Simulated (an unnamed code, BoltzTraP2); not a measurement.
# AgRhO2: band edges, effective masses and transport, part 2 of 4

Aim: where do the bands of AgRhO2 have their extrema, how heavy are electrons and holes, and what Seebeck coefficient follows?

unnamed code; DFT LDA, scalar-relativistic, plane waves, PAW.

So far, gap on the ground-state mesh (eV): step 2 (a first look on a coarse mesh) 0.422; step 3 (relaxing cell and atoms, k-mesh 9×9×9) 0.510. The relaxed cell has a = 3.024, c = 18.339 Å (conventional setting).

## Step 4: Relaxation

Gaps and masses hang on the geometry, which is therefore relaxed at this level first.

Contents of input.yaml:

```yaml
crystal:
  lattice:
    - [1.5120395335, 0.8729764317, 6.1130540169]
    - [-1.5120395335, 0.8729764317, 6.1130540169]
    - [0.0, -1.7459528634, 6.1130540169]
  atoms:
    - { symbol: Ag, position: [1.0, 0.0, 0.0] }
    - { symbol: Rh, position: [0.5, 0.5, 0.5] }
    - { symbol: O, position: [0.8875122078, 0.8875122078, 0.8875122078] }
    - { symbol: O, position: [0.1124877922, 0.1124877922, 0.1124877922] }
kpoints:
  mp_grid: { grid: [15, 15, 15] }
hamiltonian:
  xc: lda
scf:
  occupations: { method: gaussian, width: 0.02 }
output:
  forces: true
  stress: true
  eigenvalues: true
  write_density: true
  write_potential: true
  elf: true
  volumetric_format: npy
relax:
  adjacent_minimum: "off"
  f_tol: 0.005
  max_steps: 80
  cell: { stress_tol: 0.05 }
```

Launch:

```sh
$ dft run input.yaml --threads 2 --pin off --max-ram 5120MiB --backend cpu --events-out ev --progress --plain --runs-dir out
```

Numbers of over 12 decimals in the logs are rounded to 6 here.

Log:

```text
[...]
Crystal: 4 atoms, lattice volume = 48.414 Å³
Basis set: ecut = 420 eV, 939 PW (Γ), FFT grids on a1−a2, a2, −a2+a3
Bands: 29, of which v1, the nominal top of the filled ones, is band 24 counted from 1 (23 counted from 0)
Symmetry: 12 space group operations
[...]
k-points: 344 of 3375
[...]
SCF iter   1: F=—  HF=-14844.618122 eV  |F-HF|=—  |Δ(HF+E_count)|=         —  Δρ=1.92e-2  dr2=1.41e-1  ethr=1.77e-3  ⟨swp⟩=6.3  Hψ=39438  notcnv=0
[...]
SCF iter   8: F=-14844.580265 eV  HF=-14844.580265 eV  |F-HF|=1.10e-9  |Δ(HF+E_count)|=   2.40e-8  Δρ=5.76e-6  dr2=6.59e-9  ethr=2.08e-10  ⟨swp⟩=11.3  Hψ=61811  notcnv=0
SCF 1 converged in 8 iterations: F = -14844.580265 eV  dr2 = 6.59e-9
[...]
relax step   1: F+E_penalty+E_count = -14844.58026509 eV  Δ(F+E_penalty+E_count) = +0.000e0 eV  max|allowed force component| = 3.410e-3 eV/Å  Δτ_max = 0.0000 Å  P = +0.055 GPa  Ω = 48.414 Å³  (8 SCF iters, dr2 threshold 1.00e-7 eV, accepted)
Crystal: 4 atoms, lattice volume = 48.428 Å³
[...]
SCF iter   5: F=-14844.580205 eV  HF=-14844.580205 eV  |F-HF|=2.00e-10  |Δ(HF+E_count)|=   3.75e-9  Δρ=3.44e-6  dr2=1.46e-9  ethr=3.44e-11  ⟨swp⟩=7.0  Hψ=53527  notcnv=0
SCF 2 converged in 5 iterations: F = -14844.580205 eV  dr2 = 1.46e-9
relax step   2: F+E_penalty+E_count = -14844.58020509 eV  Δ(F+E_penalty+E_count) = +6.000e-5 eV  max|allowed force component| = 1.904e-3 eV/Å  Δτ_max = 0.0002 Å  P = +0.006 GPa  Ω = 48.428 Å³  energy of the carried Pulay correction = -6.326e-5 eV  (5 SCF iters, dr2 threshold 1.65e-8 eV, accepted)
[...]
SCF iter   1: F=—  HF=-14844.580269 eV  |F-HF|=—  |Δ(HF+E_count)|=         —  Δρ=4.50e-6  dr2=2.44e-9  ethr=1.33e-7  ⟨swp⟩=3.0  Hψ=64126  notcnv=0
eigensolver tolerance schedule: the retry pair's looser diagonalisation over-reported the residual by 26184.83 of it (diagonalisation noise at an unbounded share of the residual, at the tolerance the schedule requests for it); recorded, not acted on — ethr = c·dr2/N_el stays at c = 1.0e-1
SCF iter   2: F=—  HF=-14844.580263 eV  |F-HF|=—  |Δ(HF+E_count)|=   5.25e-6  Δρ=3.48e-6  dr2=3.61e-9  ethr=5.08e-12  ⟨swp⟩=3.0  Hψ=23528  notcnv=0
[...]
SCF iter   6: F=-14844.580263 eV  HF=-14844.580263 eV  |F-HF|=7.28e-12  |Δ(HF+E_count)|=  1.46e-11  Δρ=1.53e-7  dr2=7.48e-12  ethr=1.00e-12  ⟨swp⟩=5.0  Hψ=40966  notcnv=0
SCF 3 converged in 6 iterations: F = -14844.580263 eV  dr2 = 7.48e-12
relax step   3: F+E_penalty+E_count = -14844.58026346 eV  Δ(F+E_penalty+E_count) = -5.837e-5 eV  max|allowed force component| = 1.912e-3 eV/Å  Δτ_max = 0.0000 Å  P = +0.007 GPa  Ω = 48.428 Å³  stress off target by 2.54e-2 GPa  SCF on the basis re-selected at this cell (its energy is not comparable with the rows above)  (6 SCF iters)
basis re-selected at this cell: Δ(F+E_penalty+E_count) = -5.837e-5 eV, ΔP = +0.002 GPa vs the last step (what re-selecting the basis moved, of the pressure what is left beyond the Pulay correction that the steps carried, after the strain that the cell walked since its last selection, with what the two solves' SCF thresholds leave and, on support functions, any second-order correction that the steps lacked; it is no m [...]
SCF converged after 6 iterations
Free energy (F): -14844.580263 eV
[...]
Internal energy: -14844.580263 eV  (E = F + TS)
E sigma→0 (E₀):  -14844.580263 eV
Fermi energy:    14.375721 eV
[...]
--- Forces (eV/Å), atoms counted from 1 ---
  atom   1  Ag     0.00000000     0.00000000     0.00000000
  atom   2  Rh     0.00000000     0.00000000    -0.00000000
  atom   3  O      0.00000000    -0.00000000    -0.00191193
  atom   4  O      0.00000000     0.00000000     0.00191193
  max |Σ_I F_I| component: 4.34e-19 eV/Å
--- Stress (GPa, compression-positive) ---
       -0.001544      -0.000000      -0.000000
       -0.000000      -0.001544      -0.000000
       -0.000000      -0.000000       0.025388
  P = ⅓ Tr σ = 0.0074 GPa (0.074 kbar)
--- Band table (eV; the first three rows and the last of 344) ---
  k-point 0: bands = [... 20 lower, 10.9053, 12.3044, 12.3044, 13.0327, 15.6667, 17.1780, 17.1780, 19.6421, ... 1 higher]
  k-point 1: bands = [... 20 lower, 10.8326, 12.4392, 12.4966, 13.0576, 15.7295, 17.0029, 17.1403, 19.8741, ... 1 higher]
  k-point 2: bands = [... 20 lower, 10.8223, 12.6459, 12.8789, 13.1362, 15.8562, 16.6500, 17.0417, 20.4220, ... 1 higher]
  k-point 343: bands = [... 20 lower, 11.6644, 12.4655, 12.5458, 14.0378, 16.1960, 16.9579, 17.0429, 18.4759, ... 1 higher]
--- Relaxed structure (2 steps of the walk, 2 accepted, 1 SCFs on fresh bases) ---
[...]
cell:  # Å, volume = 48.4280 Å³
    - [1.512204, 0.873072, 6.113426]
    - [-1.512204, 0.873072, 6.113426]
    - [0, -1.746143, 6.113426]
  atoms:
    - { symbol: Ag, position: [1.0, -5.551115123125783e-17, 0.0] }
    - { symbol: Rh, position: [0.5, 0.5, 0.5] }
    - { symbol: O, position: [0.887502, 0.887502, 0.887502] }
    - { symbol: O, position: [0.112498, 0.112498, 0.112498] }
```

Run time: 32 s. Hardware: 2 threads of Intel Xeon Platinum 8375C at 2.90GHz (Ice Lake), shared host; peak memory 0.7 GiB.

Little changed from the start: no atom moved by 0.005 Å and no cell edge by 0.1 %.

This step gave:

```yaml
pressure: 0.007433 GPa
volume_per_atom: 12.11 Å³
vbm_k: 0.06667, 0.4, -0.3333
cbm_k: 0.06667, 0.4, 0.4
gap_on_the_ground_state_mesh: 0.4749 eV
direct_gap_on_the_ground_state_mesh: 0.7849 eV
```

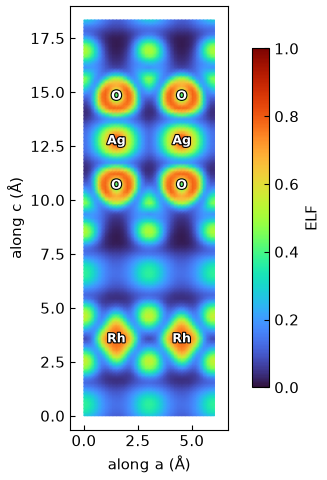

ELF in the ac plane of the conventional cell at fractional y = 0.000, with atoms of Ag and Rh and O within 0.2 Å of it. It is the smooth field of the valence electrons, not physical close to the nuclei. The map starts off the cell's origin, so that atoms lie inside it.

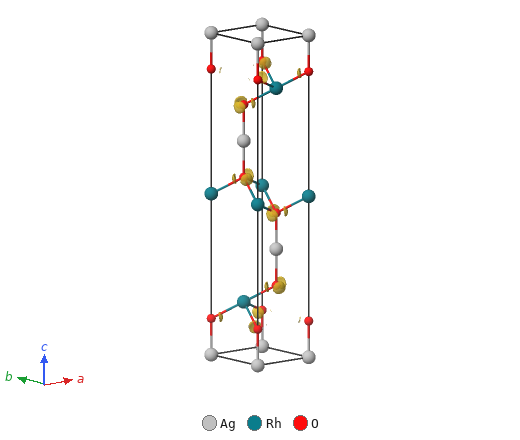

Surface of ELF = 0.79.

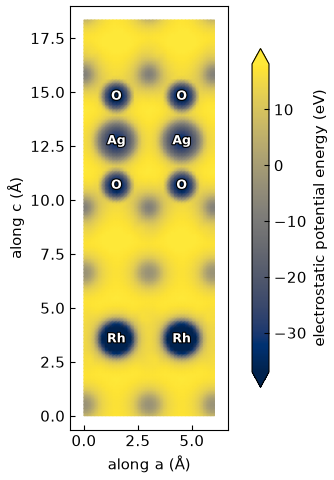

Electrostatic potential energy in the ac plane of the conventional cell at fractional y = 0.000, with atoms of Ag and Rh and O within 0.2 Å of it. With pseudopotentials it is smooth inside the atoms' cores, unlike the true potential. The map starts off the cell's origin, so that atoms lie inside it.

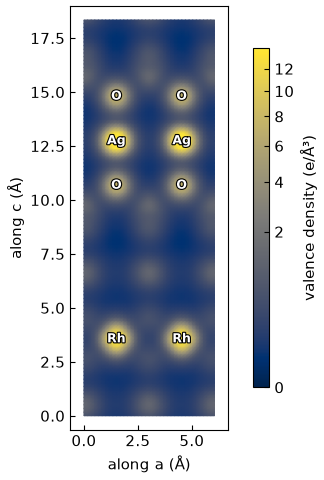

Valence density in the ac plane of the conventional cell at fractional y = 0.000, with atoms of Ag and Rh and O within 0.2 Å of it. It is the smooth field of the valence electrons, not physical close to the nuclei. The map starts off the cell's origin, so that atoms lie inside it. The colour scale is stretched toward low values.

## Step 5: Tighter thresholds

The runs that follow take small differences, which need a base closer to rest than an ordinary relaxation gives.

Contents of input.yaml:

```yaml
crystal:
  lattice:
    - [1.5122043685, 0.8730715992, 6.1134257695]
    - [-1.5122043685, 0.8730715992, 6.1134257695]
    - [0.0, -1.7461431985, 6.1134257695]
  atoms:
    - { symbol: Ag, position: [1.0, 0.0, 0.0] }
    - { symbol: Rh, position: [0.5, 0.5, 0.5] }
    - { symbol: O, position: [0.8875018222, 0.8875018222, 0.8875018222] }
    - { symbol: O, position: [0.1124981778, 0.1124981778, 0.1124981778] }
kpoints:
  mp_grid: { grid: [15, 15, 15] }
hamiltonian:
  xc: lda
scf:
  occupations: { method: fixed }
output:
  forces: true
  stress: true
  eigenvalues: true
relax:
  adjacent_minimum: "off"
  f_tol: 0.001
  max_steps: 60
  cell: { stress_tol: 0.01 }
```

Log:

```text
[...]
Crystal: 4 atoms, lattice volume = 48.428 Å³
Basis set: ecut = 420 eV, 939 PW (Γ), FFT grids on a1−a3, a2−a3, a3
Bands: 29, of which v1, the nominal top of the filled ones, is band 24 counted from 1 (23 counted from 0)
Symmetry: 12 space group operations
[...]
k-points: 344 of 3375
[...]
--- Relaxed structure (4 steps of the walk, 4 accepted, 2 SCFs on fresh bases) ---
[...]
cell:  # Å, volume = 48.4307 Å³
    - [1.512181, 0.873058, 6.113953]
    - [-1.512181, 0.873058, 6.113953]
    - [0, -1.746117, 6.113953]
  atoms:
    - { symbol: Ag, position: [1.0, 5.551115123125783e-17, 0.0] }
    - { symbol: Rh, position: [0.5, 0.5, 0.500000] }
    - { symbol: O, position: [0.887498, 0.887498, 0.887498] }
    - { symbol: O, position: [0.112502, 0.112502, 0.112502] }
[key lines of the parts left out:]
SCF converged after 7 iterations
Free energy (F): -14844.580265 eV
Fermi energy:    14.136677 eV
P = ⅓ Tr σ = -0.0021 GPa (-0.021 kbar)
```

Run time: 51 s. Hardware: 2 threads; peak memory 0.69 GiB; 1.7 min of CPU time.

Little changed from the start: no atom moved by 0.005 Å and no cell edge by 0.1 %.

Numbers from this step:

```
pressure                            : -0.002123 GPa
gap on the ground-state mesh        : 0.4746 eV
direct gap on the ground-state mesh : 0.7843 eV
```

## Step 6: Bands over the whole zone

Transport needs the bands over the whole zone. They are solved at fixed density on 18×18×18 points, with empty bands.

Contents of input.yaml:

```yaml
crystal:
  lattice:
    - [1.5121814124, 0.8730583455, 6.1139531928]
    - [-1.5121814124, 0.8730583455, 6.1139531928]
    - [0.0, -1.746116691, 6.1139531928]
  atoms:
    - { symbol: Ag, position: [1.0, 0.0, 0.0] }
    - { symbol: Rh, position: [0.5, 0.5, 0.5] }
    - { symbol: O, position: [0.8874978778, 0.8874978778, 0.8874978778] }
    - { symbol: O, position: [0.1125021222, 0.1125021222, 0.1125021222] }
kpoints:
  mp_grid: { grid: [15, 15, 15] }
  band_path:
    path:
      - [[0.0, 0.0, 0.0], [0.5, 0.5, 0.5], [0.81973921, 0.18026079, 0.5]]
      - [[0.5, -0.18026079, 0.18026079], [0.5, 0.0, 0.0], [0.0, 0.0, 0.0], [0.34013039, -0.34013039, 0.0]]
      - [[0.65986961, 0.0, 0.34013039], [0.5, 0.0, 0.5], [0.0, 0.0, 0.0]]
    npoints: 8
hamiltonian:
  xc: lda
scf:
  occupations: { method: gaussian, width: 0.01 }
  n_extra_bands: 10
output:
  eigenvalues: true
  boltztrap: { nscf_kmesh: [18, 18, 18] }
checkpoint:
  read: start.run
  write: ck
  compress: false
  write_wavefunctions: false
  write_every: 100000
```

Log:

```text
[...]
Crystal: 4 atoms, lattice volume = 48.431 Å³
Basis set: ecut = 420 eV, 939 PW (Γ), FFT grids on a1−a3, a2−a3, a3
Bands: 34, of which v1, the nominal top of the filled ones, is band 24 counted from 1 (23 counted from 0)
Symmetry: 12 space group operations
[...]
k-points: 344 of 3375
[...]
Stability of the state it starts from, as read at its close in the unpolarized treatment: not read negative (Ritz values of 1 − χ₀K, real part plus size of imaginary part, from 2.9 to 5.4, by its mixing steps under the symmetry group of the SCF that read it)
[...]
SCF iter   2: F=-14844.580265 eV  HF=-14844.580265 eV  |F-HF|=1.80e-10  |Δ(HF+E_count)|=   1.02e-8  Δρ=7.97e-7  dr2=2.26e-10  ethr=1.00e-12  ⟨swp⟩=5.0  Hψ=40220  notcnv=0
SCF 1 converged in 2 iterations: F = -14844.580265 eV  dr2 = 2.26e-10
[...]
NSCF: frozen V_eff on 59 k-points
[...]
SCF converged after 2 iterations
Free energy (F): -14844.580265 eV
[...]
Internal energy: -14844.580265 eV  (E = F + TS)
E sigma→0 (E₀):  -14844.580265 eV
Fermi energy:    14.374037 eV
[...]
--- Band table (eV; the first three rows and the last of 344) ---
  k-point 0: bands = [... 20 lower, 10.9045, 12.3032, 12.3032, 13.0310, 15.6645, 17.1769, 17.1769, 19.6408, ... 6 higher]
  k-point 1: bands = [... 20 lower, 10.8316, 12.4381, 12.4955, 13.0559, 15.7272, 17.0019, 17.1392, 19.8728, ... 6 higher]
  k-point 2: bands = [... 20 lower, 10.8212, 12.6448, 12.8778, 13.1346, 15.8539, 16.6489, 17.0407, 20.4206, ... 6 higher]
  k-point 343: bands = [... 20 lower, 11.6629, 12.4644, 12.5446, 14.0368, 16.1933, 16.9571, 17.0415, 18.4743, ... 6 higher]
```

It took 19 s on 2 threads; peak memory 0.69 GiB.

Electronic bands along the path, in eV, zero at the Fermi level of the run; v1 is the highest filled band, c1 the lowest empty one:

| point | v4 | v3 | v2 | v1 | c1 | c2 | c3 | c4 |
| --- | --- | --- | --- | --- | --- | --- | --- | --- |
| Γ | -3.47 | -2.07 | -2.07 | -1.34 | 1.29 | 2.80 | 2.80 | 5.27 |
| T | -2.51 | -2.10 | -2.10 | -0.34 | 1.99 | 2.62 | 2.62 | 3.89 |
| H2 | -2.31 | -1.72 | -0.66 | -0.24 | 1.98 | 1.99 | 4.61 | 5.65 |
| jump to H0 | -2.31 | -1.72 | -0.66 | -0.24 | 1.98 | 1.99 | 4.61 | 5.65 |
| L | -2.00 | -1.42 | -1.06 | -0.75 | 1.93 | 2.25 | 2.53 | 5.46 |
| Γ | -3.47 | -2.07 | -2.07 | -1.34 | 1.29 | 2.80 | 2.80 | 5.27 |
| S0 | -2.31 | -1.73 | -0.64 | -0.24 | 1.97 | 1.98 | 4.90 | 5.39 |
| jump to S2 | -2.31 | -1.73 | -0.64 | -0.24 | 1.97 | 1.98 | 4.90 | 5.39 |
| F | -2.63 | -1.22 | -1.06 | -0.57 | 1.94 | 2.04 | 2.71 | 6.15 |
| Γ | -3.47 | -2.07 | -2.07 | -1.34 | 1.29 | 2.80 | 2.80 | 5.27 |

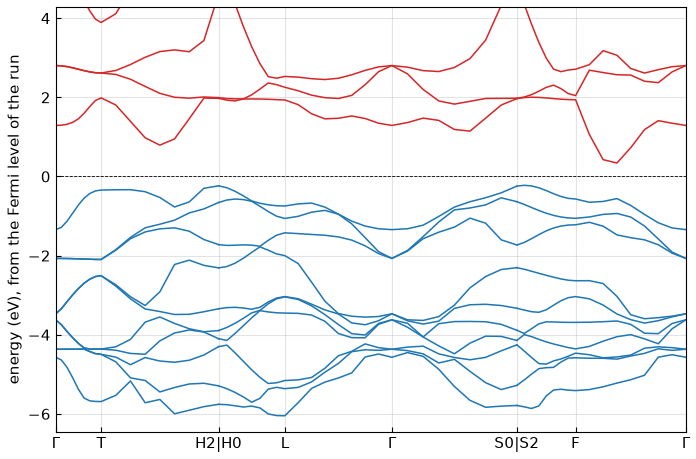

Electronic bands along the path; lines of filled and empty bands in two colours.

The path shows an indirect gap of 0.56 eV (valence top between S2 and F, conduction bottom between F and Γ). The least direct gap is 0.90 eV.

## Step 7: Search between mesh points

An extremum need not lie on a mesh point. Small steps around each candidate give slope and curvature, and a Newton step moves towards the true extremum.

input.yaml, the sections that differ from step 6:

```yaml
kpoints:
  mp_grid: { grid: [15, 15, 15] }
output:
  eigenvalues: true
  eigenstates:
    kpoints:
      - [0.055555556, 0.388888889, 0.388888889]
      - [0.07175575, 0.372688695, 0.388888889]
      - [0.064908742, 0.398242075, 0.370182516]
      - [0.121055123, 0.454388457, 0.454388457]
      - [0.073624524, 0.384047323, 0.375661486]
      - [0.060397121, 0.37081992, 0.402116292]
      - [0.113326011, 0.42374881, 0.435204077]
      - [0.020695634, 0.331118433, 0.3425737]
      [... 49 more points cut here ...]
# crystal, hamiltonian, scf, checkpoint: as in step 6
```

Log:

```text
[...]
Crystal: 4 atoms, lattice volume = 48.431 Å³
Basis set: ecut = 420 eV, 939 PW (Γ), FFT grids on a1−a3, a2−a3, a3
Bands: 34, of which v1, the nominal top of the filled ones, is band 24 counted from 1 (23 counted from 0)
Symmetry: 12 space group operations
[...]
k-points: 344 of 3375
[...]
SCF iter   2: F=-14844.580265 eV  HF=-14844.580265 eV  |F-HF|=1.80e-10  |Δ(HF+E_count)|=   1.02e-8  Δρ=7.97e-7  dr2=2.26e-10  ethr=1.00e-12  ⟨swp⟩=5.0  Hψ=40220  notcnv=0
SCF 1 converged in 2 iterations: F = -14844.580265 eV  dr2 = 2.26e-10
[...]
SCF converged after 2 iterations
Free energy (F): -14844.580265 eV
[...]
Internal energy: -14844.580265 eV  (E = F + TS)
E sigma→0 (E₀):  -14844.580265 eV
Fermi energy:    14.374037 eV
[...]
--- Band table (eV; the first three rows and the last of 344) ---
  k-point 0: bands = [... 20 lower, 10.9045, 12.3032, 12.3032, 13.0310, 15.6645, 17.1769, 17.1769, 19.6408, ... 6 higher]
  k-point 1: bands = [... 20 lower, 10.8316, 12.4381, 12.4955, 13.0559, 15.7272, 17.0019, 17.1392, 19.8728, ... 6 higher]
  k-point 2: bands = [... 20 lower, 10.8212, 12.6448, 12.8778, 13.1346, 15.8539, 16.6489, 17.0407, 20.4206, ... 6 higher]
  k-point 343: bands = [... 20 lower, 11.6629, 12.4644, 12.5446, 14.0368, 16.1933, 16.9571, 17.0415, 18.4743, ... 6 higher]
```

It took 8.6 s on 2 threads; peak memory 0.69 GiB.

## Step 8: Search between mesh points

input.yaml, the sections that differ from step 7:

```yaml
output:
  eigenvalues: true
  eigenstates:
    kpoints:
      - [0.090028689, 0.41161093, 0.41161093]
      - [0.095428754, 0.406210865, 0.41161093]
      - [0.093146418, 0.414728659, 0.405375472]
      - [0.111861878, 0.433444119, 0.433444119]
      - [0.096051679, 0.409997075, 0.407201796]
      - [0.091642544, 0.40558794, 0.416020064]
      - [0.109285508, 0.423230904, 0.427049326]
      - [0.078408715, 0.392354111, 0.396172534]
      [... 49 more points cut here ...]
# crystal, kpoints, hamiltonian, scf, checkpoint: as in step 7
```

Log:

```text
[...]
Crystal: 4 atoms, lattice volume = 48.431 Å³
Basis set: ecut = 420 eV, 939 PW (Γ), FFT grids on a1−a3, a2−a3, a3
Bands: 34, of which v1, the nominal top of the filled ones, is band 24 counted from 1 (23 counted from 0)
Symmetry: 12 space group operations
[...]
k-points: 344 of 3375
[...]
--- Band table (eV; the first three rows and the last of 344) ---
  k-point 0: bands = [... 20 lower, 10.9045, 12.3032, 12.3032, 13.0310, 15.6645, 17.1769, 17.1769, 19.6408, ... 6 higher]
  k-point 1: bands = [... 20 lower, 10.8316, 12.4381, 12.4955, 13.0559, 15.7272, 17.0019, 17.1392, 19.8728, ... 6 higher]
  k-point 2: bands = [... 20 lower, 10.8212, 12.6448, 12.8778, 13.1346, 15.8539, 16.6489, 17.0407, 20.4206, ... 6 higher]
  k-point 343: bands = [... 20 lower, 11.6629, 12.4644, 12.5446, 14.0368, 16.1933, 16.9571, 17.0415, 18.4743, ... 6 higher]
[key lines of the parts left out:]
SCF converged after 2 iterations
Free energy (F): -14844.580265 eV
Fermi energy:    14.374037 eV
```

Wall time 8.4 s (2 threads); peak memory 0.69 GiB; 16 s of CPU time.

(Part 2 of 4 ends here.)

[Launcher and loader lines and one remark on files are left out of these logs.]

[Logs are printed without paths, hosts, clocks, repeated set-up lines and the standing remarks that a program may print on its own settings, such as how far it seeks lower states.]

[Hosts, paths, dates, database ids (printed as entryN), source tags and the programs' standing remarks are cut or masked in the printed files.]
